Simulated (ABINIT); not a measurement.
# Quasiparticle gap of TaAgO3 (Pm-3m) in ABINIT, part 3 of 3

How does a plane-wave GW calculation on TaAgO3 (Pm-3m) run from the first input to the gap?

ABINIT 10.8.3.22 (patched build); PBEsol and many-body steps on it, plane waves. Known limits of the many-body steps: not at the basis limit; d shell near the gap, gap tends to lie low; no spin-orbit coupling; coarse k mesh.

So far. Step 4 (Empty states on the mesh, 2×2×2 mesh, 140 bands): On this mesh the gap is 1.588 eV. Step 5 (Screening, 2×2×2 mesh, 128 bands, screening to 176.9 eV): Local fields lower ε∞ by 5 %. On a Γ-centred mesh this coarse the value itself is usually too large, while a short band sum pulls it down.

## Step 6: Self-energy, 2×2×2 mesh, 128 bands, screening to 176.9 eV

The self-energy is evaluated for the states that the input lists, and the levels follow from it, in one-shot runs by the linearised quasiparticle equation.

This step: G0W0 on PBEsol, plane waves, norm-conserving pseudopotentials.

File run.abi:

```
acell 3*1.0 Angstrom
rprim 
  3.999370000000 0.000000000000 0.000000000000
  0.000000000000 3.999370000000 0.000000000000
  0.000000000000 0.000000000000 3.999370000000
ntypat 3
znucl 73 47 8
natom 5
typat 1 2 3 3 3
xred 
  0.000000000000 0.000000000000 0.000000000000
  0.500000000000 0.500000000000 0.500000000000
  0.000000000000 0.000000000000 0.500000000000
  0.000000000000 0.500000000000 0.000000000000
  0.500000000000 0.000000000000 0.000000000000
pp_dirpath "pseudos"
pseudos "Ta.upf, Ag.upf, O.upf"
ecut 37
ngkpt 2 2 2
nshiftk 1
shiftk 0 0 0
kptopt 1
chksymbreak 0
istwfk *1
occopt 1
irdwfk 1
optdriver 4
nband 128
gwcalctyp 0
ecutsigx 37
symsigma 1
nkptgw 3
kptgw 
  0.5000000000 0.5000000000 0.0000000000
  0.0000000000 0.0000000000 0.0000000000
  0.5000000000 0.0000000000 0.0000000000
bdgw 
  23 27
  23 29
  24 28
ecuteps 6.5
irdscr 1
ppmodel 1
indata_prefix "in"
outdata_prefix "out"
tmpdata_prefix "tmp"
```

On the command line:

```console
$ abinit run.abi > log
```

Numbers of over 12 decimals in the logs are rounded to 6 here.

Log:

```text
.Version 10.8.3.22 of ABINIT. v10.8.2 released Aug 2026.

 Symmetries : space group Pm -3 m (#221); Bravais cP (primitive cubic)
[... echo of the input left out ...]
== DATASET  1 ==================================================================
-   mpi_nproc: 1, omp_nthreads: -1 (-1 if OMP is not activated)

--- !DatasetInfo
iteration_state: {dtset: 1, }
dimensions: {natom: 5, nkpt: 4, mband: 128, nsppol: 1, nspinor: 1, nspden: 1, mpw: 4697, }
cutoff_energies: {ecut:  37.0, pawecutdg:  -1.0, }
electrons: {nelect:   5.00000000E+01, charge:   0.00000000E+00, occopt:   1.00000000E+00, tsmear:   1.00000000E-02, }

 SIGMA: Calculation of the GW corrections

 Based on a program developped by R.W. Godby, V. Olevano, G. Onida, and L. Reining.
 Incorporated in ABINIT by V. Olevano, G.-M. Rignanese, and M. Torrent.
.Using double precision arithmetic ; gwpc =  8

[... cell and pseudopotentials left out ...]
--------------------------------------------------------------------------------

 ==== K-mesh for the wavefunctions ====
 Number of points in the irreducible wedge :     4
[... list of points left out ...]
 Together with 48 symmetry operations and time-reversal symmetry
 yields     8 points in the full Brillouin Zone.

 ==== Q-mesh for screening function ====
 Number of points in the irreducible wedge :     4
[... list of points left out ...]
 Together with 48 symmetry operations and time-reversal symmetry
 yields     8 points in the full Brillouin Zone.

 vcoul_init : cutoff-mode = AUXILIARY_FUNCTION
 q-points for optical limit:   1
     1)      0.000010    0.000020    0.000030
 setmesh: FFT mesh size selected  =    45x   45x   45
          total number of points  =        91125

 Number of electrons calculated from density =   50.0000; Expected =   50.0000
 average of density, n =  0.115824
 r_s =    1.2726
 omega_plasma =   32.8288 [eV]

 === KS Band Gaps ===
  >>>> For spin  1
   Minimum direct gap =   2.1713 [eV], located at k-point      :   0.5000  0.0000  0.0000
   Fundamental gap    =   1.5877 [eV], Top of valence bands at :   0.5000  0.5000  0.0000
                                       Bottom of conduction at :   0.0000  0.0000  0.0000
 SIGMA fundamental parameters:
 PLASMON POLE MODEL  1
 number of plane-waves for SigmaX                 4697
 number of plane-waves for SigmaC and W            341
 number of plane-waves for wavefunctions          4697
 number of bands                                   128
 number of independent spin polarizations            1
 number of spinorial components                      1
 number of k-points in IBZ                           4
 number of q-points in IBZ                           4
 number of symmetry operations                      48
 number of k-points in BZ                            8
 number of q-points in BZ                            8
 number of frequencies for dSigma/dE                 9
 frequency step for dSigma/dE [eV]                0.25
 number of omega for Sigma on real axis              0
 max omega for Sigma on real axis  [eV]           0.00
 zcut for avoiding poles [eV]                     0.10

 EPSILON^-1 parameters (SCR file):
 dimension of the eps^-1 matrix on file            341
 dimension of the eps^-1 matrix used               341
 number of plane-waves for wavefunctions          4697
 number of bands                                   128
 number of q-points in IBZ                           4
 number of frequencies                               2
 number of real frequencies                          1
 number of imag frequencies                          1

 matrix elements of self-energy operator (all in [eV])

 Perturbative Calculation

--- !SelfEnergy_ee
iteration_state: {dtset: 1, }
kpoint     : [   0.500,    0.500,    0.000, ]
spin       : 1
KS_gap     :    4.691
QP_gap     :    6.053
Delta_QP_KS:    1.362
data: !SigmaeeData |
     Band     E0 <VxcDFT>   SigX SigC(E0)      Z dSigC/dE  Sig(E)    E-E0       E
       23   5.502 -23.721 -29.563   5.303   0.807  -0.240 -24.156  -0.435   5.067
       24   5.502 -23.721 -29.563   5.303   0.807  -0.240 -24.156  -0.435   5.067
       25   6.058 -21.399 -26.342   5.050   0.780  -0.283 -21.315   0.084   6.141
       26  10.749 -17.780 -11.510  -4.462   0.799  -0.251 -16.335   1.446  12.195
       27  10.749 -17.780 -11.510  -4.462   0.799  -0.251 -16.335   1.446  12.195

--- !SelfEnergy_ee
iteration_state: {dtset: 1, }
kpoint     : [   0.000,    0.000,    0.000, ]
spin       : 1
KS_gap     :    2.709
QP_gap     :    3.333
Delta_QP_KS:    0.624
data: !SigmaeeData |
     Band     E0 <VxcDFT>   SigX SigC(E0)      Z dSigC/dE  Sig(E)    E-E0       E
       23   4.936 -20.181 -25.375   5.218   0.778  -0.285 -20.163   0.018   4.954
       24   4.936 -20.181 -25.375   5.218   0.778  -0.285 -20.163   0.018   4.954
       25   4.936 -20.181 -25.375   5.218   0.778  -0.285 -20.163   0.018   4.954
       26   7.645 -11.924  -6.856  -4.298   0.834  -0.199 -11.282   0.642   8.288
       27   8.214 -15.753  -9.914  -4.427   0.823  -0.216 -14.591   1.161   9.376
       28   8.214 -15.753  -9.914  -4.427   0.823  -0.216 -14.591   1.161   9.376
       29   8.214 -15.753  -9.914  -4.427   0.823  -0.216 -14.591   1.161   9.376

--- !SelfEnergy_ee
iteration_state: {dtset: 1, }
kpoint     : [   0.500,    0.000,    0.000, ]
spin       : 1
KS_gap     :    2.171
QP_gap     :    3.575
Delta_QP_KS:    1.404
data: !SigmaeeData |
     Band     E0 <VxcDFT>   SigX SigC(E0)      Z dSigC/dE  Sig(E)    E-E0       E
       24   5.887 -22.998 -28.577   5.311   0.794  -0.259 -23.211  -0.213   5.673
       25   5.887 -22.998 -28.577   5.311   0.794  -0.259 -23.211  -0.213   5.673
       26   8.058 -14.934  -8.814  -4.673   0.823  -0.214 -13.743   1.191   9.249
       27  10.688 -17.776 -11.640  -4.349   0.800  -0.251 -16.347   1.429  12.117
       28  10.688 -17.776 -11.640  -4.349   0.800  -0.251 -16.347   1.429  12.117

== END DATASET(S) ==============================================================
================================================================================

 -outvars: echo values of variables after computation  --------
           etotal      0.0000000000E+00
            nband         128
             nkpt           4
          spgroup         221
 [... the other variables as echoed above ...]

 Calculation completed.
```

The job ended after 68 s (1 MPI rank of Arm Neoverse V1, shared host; peak memory 0.36 GiB).

Numbers from this step:

| Property | Result |
| --- | --- |
| G0W0 gap on the points computed | 2.147 eV |
| starting gap on the mesh | 1.588 eV |
| k of the valence top | 0.5, 0.5, 0 |
| k of the conduction bottom | 0, 0, 0 |
| Z at the valence top | 0.78 |
| Z at the conduction bottom | 0.834 |
| least direct G0W0 gap on the computed points | 3.334 eV |

The gap on the mesh goes from 1.59 eV to 2.15 eV, a correction of +0.56 eV.

Limits: finite bands, cutoff and mesh; d shell near the gap, gap tends to lie low; no spin-orbit coupling; coarse k mesh. v1 is the top filled band, c1 the lowest empty one. Levels before and after the correction, in eV, zero at the valence-band top of each column:

|  | conduction bottom | valence top |
| --- | --- | --- |
| Kohn-Sham | 1.59 | 0.00 |
| G0W0 | 2.15 | 0.00 |

|  | level | energy (eV) |
| --- | --- | --- |
| Kohn-Sham | (0.5 0.5 0) v3-v2 | -0.556 |
| Kohn-Sham | (0.5 0.5 0) v1 | 0.000 |
| Kohn-Sham | (0.5 0.5 0) c1-c2 | 4.692 |
| Kohn-Sham | Γ v3-v1 | -1.121 |
| Kohn-Sham | Γ c1 | 1.588 |
| Kohn-Sham | Γ c2-c4 | 2.157 |
| G0W0 | (0.5 0.5 0) v3-v2 | -1.074 |
| G0W0 | (0.5 0.5 0) v1 | 0.000 |
| G0W0 | (0.5 0.5 0) c1-c2 | 6.054 |
| G0W0 | Γ v3-v1 | -1.187 |
| G0W0 | Γ c1 | 2.147 |
| G0W0 | Γ c2-c4 | 3.235 |

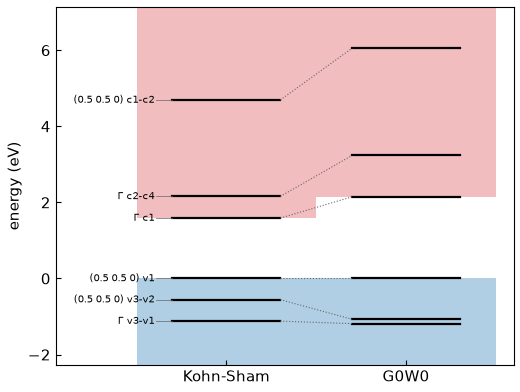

Levels before and after the correction. Shaded: valence and conduction bands.

## Step 7: Where the time went

Times are wall times on 1 MPI rank of Arm Neoverse V1, shared host, good to a factor of about two.

| step | time | share | memory (GiB) |
| --- | --- | --- | --- |
| ground state | 2.4 min | 27 % | 0.12 |
| bands along the symmetry lines | 2.7 min | 30 % | 0.18 |
| empty states on the mesh | 96 s | 18 % | 0.11 |
| screening | 66 s | 12 % | 0.36 |
| self-energy | 68 s | 13 % | 0.36 |

## Step 8: Results

| Item | Value |
| --- | --- |
| PBEsol gap | 1.59 eV, indirect |
| G0W0 gap on the mesh | 2.15 eV |
| GW settings | 2×2×2 mesh, 128 bands, screening to 176.9 eV, Godby-Needs plasmon pole |
| known limits | not at the basis limit; d shell near the gap, gap tends to lie low; no spin-orbit coupling; coarse k mesh |

In words: G0W0 moves the gap on the mesh from 1.59 eV to 2.15 eV (+0.56 eV), with Z of 0.78 and 0.83 at the edges. Local fields lower the RPA ε∞ on this mesh from 12.26 to 11.66; a Γ-centred mesh this coarse tends to raise both, most where the direct gap is narrow, while a short band sum lowers them. Only 3 of the mesh's irreducible points were corrected, so a valley elsewhere could overtake. Bands and cutoff are finite, so the gap is not at the basis limit. The miss can reach some tenths of an eV and take either sign; the mesh is an error of its own. In the G0W0 run levels were corrected at 3 k points alone, so a gap called «on the mesh» is the least over those, and an edge elsewhere would be missed. The 2×2×2 mesh is coarse for this cell, which bears on the long-range parts of exchange and screening. This is the ideal cubic cell; many perovskites, halides above all, are cubic only on average, and local tilts or off-centring can widen the gap. A d shell, filled or nearly so, lies near the gap. One-shot GW converges very slowly in bands there, not always from below, and on a semilocal start the gap tends to come out low; starts rich in exact exchange can overshoot instead. The many-body steps are scalar-relativistic: spin-orbit coupling is not in them.

[Paths, hosts, dates, memory and timing lines, banners, echoed tables and standing remarks are left out of the program output.]

[Logs are printed without paths, hosts, clocks, repeated set-up lines and the standing remarks that a program may print on its own settings, such as how far it seeks lower states.]

[Runs of the session that timed out or met a known fault of the program may be left out.]

[Hosts, paths, dates, database ids (printed as entryN), source tags and the programs' standing remarks are cut or masked in the printed files.]

[G0W0 gaps are taken among the corrected bands and points alone; a level outside them can change the order at an edge.]

[Where the unnamed code stands beside ABINIT at settings called matched, ABINIT's density can come from a denser mesh and the files from another edition; pairs whose starting gaps differed by over 0.03 eV were left out, so agreement reads better than it is.]
